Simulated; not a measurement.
# I_i in NaI: formation energy and charge states

An I interstitial, placed in a void with 8 neighbours (I_i) in NaI (Fm3̄m), in a supercell of 54 atoms. The total energies were computed with PBEsol. Formation energies are given under Na-rich conditions. Each straight piece belongs to one charge state, whose charge is the slope; dots mark the transition levels.

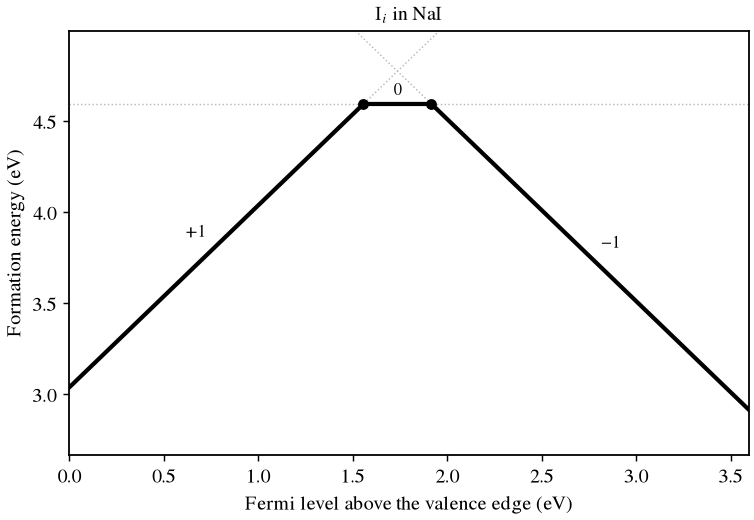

**Which charge state is the lowest with the Fermi level 2.9 eV above the valence edge, and what does the defect cost there?** −1, at 3.61 eV.

**Where is the level ε(+1/0)?** 1.56 eV above the valence edge, which is 2.04 eV below the conduction edge.

Charge states from +1 to −1 were run. Only this site was run; in some charge states another one may be lower. Charged states carry corrections for the periodic images and the potential's zero, of up to 0.48 eV. The gap of 3.59 eV is that of PBEsol, which is as a rule too small; with a hybrid functional levels can move by an eV or more too. Compounds other than the host aren't considered in these limits.

Wall times in the study that this comes from, which may hold more runs than are used here, all on 4 threads of Arm Neoverse V2, shared host:

| run | level | formula | atoms | charge | k-mesh | cutoff | runs | wall time |
| --- | --- | --- | --- | --- | --- | --- | --- | --- |
| relaxation of atoms | PBEsol | Na27I28 | 55 | -1 | 1×1×1 | 420 eV | 1 | 4 min |
| relaxation of atoms | PBEsol, spin-polarised | Na27I28 | 55 | 0 | 1×1×1 | 420 eV | 1 | 26 min |
| relaxation of atoms | PBEsol | Na27I28 | 55 | +1 | 1×1×1 | 420 eV | 1 | 9.8 min |
| relaxation of atoms | PBEsol, spin-polarised | Na27I28 | 55 | +1 | 1×1×1 | 420 eV | 1 | 22 min |
| SCF and bands | PBEsol | NaI | 2 | 0 | 3×3×3 | 420 eV | 1 | 1.3 s |
| SCF, from a saved state | PBEsol | Na27I28 | 55 | -1 | 2×2×2 | 420 eV | 1 | 6.1 min |
| SCF, from a saved state | PBEsol, spin-polarised | Na27I28 | 55 | 0 | 2×2×2 | 420 eV | 3 | 9.2 to 13 min each |
| SCF and fields at the nuclei, from a saved state | PBEsol, spin-polarised | Na27I28 | 55 | 0 | 2×2×2 | 420 eV | 1 | 11 min |
| SCF, from a saved state | PBEsol | Na27I28 | 55 | +1 | 2×2×2 | 420 eV | 1 | 6.7 min |
| SCF and fields at the nuclei, from a saved state | PBEsol, spin-polarised | Na27I28 | 55 | +1 | 2×2×2 | 420 eV | 1 | 11 min |
| SCF and bands | PBEsol | NaI | 2 | 0 | 6×6×6 | 420 eV | 1 | 1.6 s |
| place-levels (post-processing) | PBEsol | Na27I28 | 55 | 0 | – | – | 1 | 0.41 s |

Each time is that of one step. Some steps read the files of earlier runs, which need not all be listed here.
